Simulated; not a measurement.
# Screening in WO3 (P4/nmm), part 2 of 2

Wanted: ε∞ of WO3 (P4/nmm) from perturbation theory, a sum over states and the RPA step of G0W0, with cost.

Linear response on LDA, plane waves, PAW. Known limits of the many-body steps: not at the basis limit; no spin-orbit coupling; coarse k mesh.

So far. Step 2 (Response to a homogeneous field): One over ε∞ averages 0.16, under the quarter of exact exchange in PBE0, which by this rule of thumb may open the gap too far. Step 3 (Independent-particle spectrum): The sum gives ε∞ = 7.99 and 5.82 without local fields.

The database entry behind the starting cell lists a temperature of 1200 K, so it need not match the best structure at ambient conditions.

### Step 3. Independent-particle spectrum (continued)

Level of this step: independent-particle optics on LDA, plane waves, PAW.

The loss function has structure finer than the step of the table below, so its rows give means over 1 eV, whole bins alone (the curve runs from 0 to 25 eV). Peaks (eV: height): xx=yy 6.3: 1.55, 15.1: 0.686; zz 11.7: 0.716, 15.8: 0.904, 20.0: 1.06, 22.1: 1.05.

Independent particles, no local fields, Gaussian width 0.2 eV. Table of loss function by photon energy; means over each step:

```
photon energy (eV)    xx=yy      zz
                 1  0.00124  3.1e-6
                 2   0.0425  3.8e-4
                 3   0.0585  0.0115
                 4    0.103  0.0645
                 5    0.119   0.120
                 6    0.525   0.188
                 7    0.207   0.198
                 8    0.188   0.177
                 9    0.182   0.169
                10    0.339   0.293
                11    0.564   0.546
                12    0.572   0.647
                13    0.513   0.438
                14    0.549   0.511
                15    0.670   0.753
                16    0.595   0.833
                17    0.400   0.505
                18    0.396   0.470
                19    0.583   0.688
                20    0.615   0.844
                21    0.663   0.607
                22    0.823   0.898
                23    0.765   0.809
                24    0.878   0.725
```

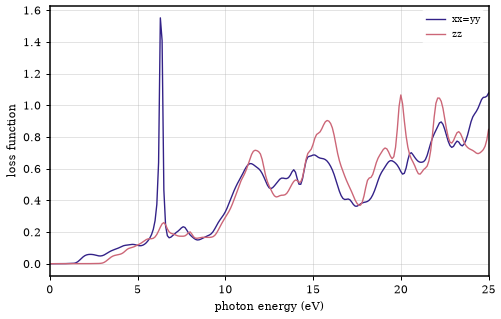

Loss function against photon energy.

### Step 4. RPA screening from the G0W0 run

Now the one-shot GW correction: screening in the RPA, then the self-energy of the levels asked for.

This step: G0W0 on LDA, plane waves, PAW.

The input, input.yaml:

```yaml
crystal:
  lattice:
    - [5.3031, 0.0, 0.0]
    - [0.0, 5.3031, 0.0]
    - [0.0, 0.0, 3.9348]
  atoms:
    - { symbol: W, position: [0.5, 0.0, 0.9336] }
    - { symbol: W, position: [0.0, 0.5, 0.0664] }
    - { symbol: O, position: [0.25, 0.75, 0.0] }
    - { symbol: O, position: [0.75, 0.75, 0.0] }
    - { symbol: O, position: [0.75, 0.25, 0.0] }
    - { symbol: O, position: [0.25, 0.25, 0.0] }
    - { symbol: O, position: [0.5, 0.0, 0.494] }
    - { symbol: O, position: [0.0, 0.5, 0.506] }
kpoints:
  mp_grid: { grid: [4, 4, 4] }
hamiltonian:
  xc: lda
scf:
  occupations: { method: fixed }
gw:
  n_empty_bands: 993
  ecut_chi: 250.0
  qp_bands: [v2, c2]
  qp_kpoints: band_edges
  screening: { model: contour_deformation }
```

Command:

```bash
$ dft run input.yaml --threads 3 --pin off --max-ram 64512MiB --backend cuda --events-out ev --progress --plain --runs-dir out --devices 1 --max-vram 24GiB  # rebuilt from the run's record
```

Numbers of over 12 decimals in the logs are rounded to 6 here.

Output:

```text
GPUs: using 1 of 1 available (devices: 1).
[...]
GPU FFT provider: cuFFT
GPU libraries: cuBLAS 13.8.1, cuFFT 12.4.0, cuSOLVER 12.3.2
Crystal: 8 atoms, lattice volume = 110.658 Å³
Basis set: ecut = 420 eV, 2141 PW (Γ)
Bands: 40, of which v1, the nominal top of the filled ones, is band 32 counted from 1 (31 counted from 0)
Symmetry: 16 space group operations
[...]
k-points: 18 of 64
[...]
1    34      8.5945   -16.5338    -4.4483   -21.7934  0.7401     9.4250     9.4057  root
[...]
17    31      5.4428   -26.2231     4.2954   -21.4671  0.6945     4.9755     4.9822  root
    17    32      5.4428   -26.2231     4.2954   -21.4671  0.6945     4.9755     4.9822  root
    17    33      9.7279   -17.1731    -4.9329   -22.9577  0.7174    10.6068    10.5795  root
    17    34      9.7279   -17.1731    -4.9329   -22.9577  0.7174    10.6068    10.5795  root
[key lines of the parts left out:]
SCF converged after 8 iterations
Free energy (F): -23593.404395 eV
Fermi energy:    5.828319 eV
```

Wall time 86 s (1 × NVIDIA H100 80GB HBM3 (shared by 3 runs) with 3 threads of AMD EPYC 7R13 (Zen 3), shared host); peak memory 4.7 GiB.

This step gave:

```yaml
bands_summed: 1025
rpa_eps_infinity_on_this_mesh_eigenvalues: 4.645, 9.225, 9.225
plane_waves_in_the_screening_matrix: 979
g0w0_gap_on_the_mesh: 1.571 eV
k_of_the_valence_top: 0, 0, -0.5
k_of_the_conduction_bottom: 0, 0, 0
starting_gap_on_the_mesh: 0.5165 eV
least_direct_g0w0_gap_on_the_computed_points: 1.579 eV
```

The gap on the mesh goes from 0.52 eV to 1.57 eV, a correction of +1.05 eV. Between the two edge states, bare exchange in place of the xc potential would open the gap by 9.71 eV, and correlation takes back 8.66 eV.

Mean over the mesh in bins of 0.25 1/Å. Static inverse dielectric function, diagonal against length of q+G:

```
length of q+G (Å⁻¹)  static inverse dielectric function, diagonal
                  1                                         0.392
                  2                                         0.663
                  3                                         0.812
                  4                                         0.887
                  5                                         0.931
                  6                                         0.959
                  7                                         0.977
```

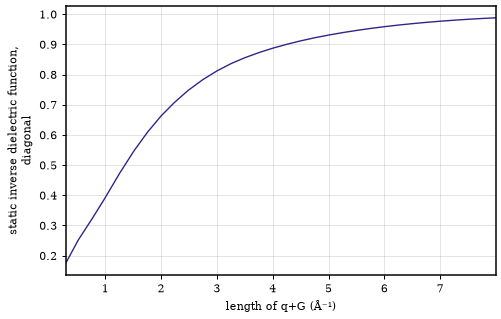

Static inverse dielectric function, diagonal against length of q+G.

### Step 5. The values together

Times are wall times on 1 × NVIDIA H100 80GB HBM3 (shared by 3 runs) with 3 threads of AMD EPYC 7R13 (Zen 3), shared host, good to a factor of about two.

```
                                          method                             mesh  ε∞, low  middle  high  mean  time
perturbation theory (local fields and xc kernel)  4×4×6 (response on 1200 points)     4.58    7.74  7.74  6.69  65 s
               sum over states (no local fields)                            4×4×6     5.82    7.99  7.99  7.26  87 s
           RPA with local fields, on the GW mesh                            4×4×4     4.64    9.22  9.22  7.70  86 s
```

### Step 6. Summary of results

```json
{
  "perturbation theory (local fields and xc kernel)": "4.58, 7.74, 7.74",
  "sum over states (no local fields)": "5.82, 7.99, 7.99",
  "RPA with local fields, on the GW mesh": "4.64, 9.22, 9.22"
}
```

What this shows: Mean Born effective charge: W1 10.01, O3 -3.80, O7 -2.41 e. The most distinct maxima of the ε₂ (xx=yy) lie at 1.9, 5.2 and 9.2 eV, the highest at 5.2 eV. Distinct peaks of the loss function (xx=yy) stand at 6.3 and 15.1 eV; the one at 6.3 eV is strongest. The sum without local fields gives 7.26 in the mean against 6.69 by perturbation theory; local fields lower ε∞ and the xc kernel gives part of it back, though the sum also carries the error of its own mesh. The RPA values on the 4×4×4 mesh average 1.15 times those of perturbation theory (means 7.70 and 6.69, which can hide unlike anisotropies). Without the xc kernel RPA should lie a little lower; it lies higher here. Perturbation theory sums its response on a denser mesh of its own, so the coarser sum of the GW run is the likely cause. LDA usually puts the gap too low, which tends to raise ε∞. Ions are clamped, so the lattice part of the static constant is not in these numbers.

[Paths, hosts, dates, memory and timing lines, banners, echoed tables and standing remarks are left out of the program output.]

[Logs are printed without paths, hosts, clocks, repeated set-up lines and the standing remarks that a program may print on its own settings, such as how far it seeks lower states.]

[Runs of the session that timed out or met a known fault of the program may be left out.]

[Cells called generated may have been cut or substituted from an entry of the Crystallography Open Database or the Materials Project.]

[Hosts, paths, dates, database ids (printed as entryN), source tags and the programs' standing remarks are cut or masked in the printed files.]
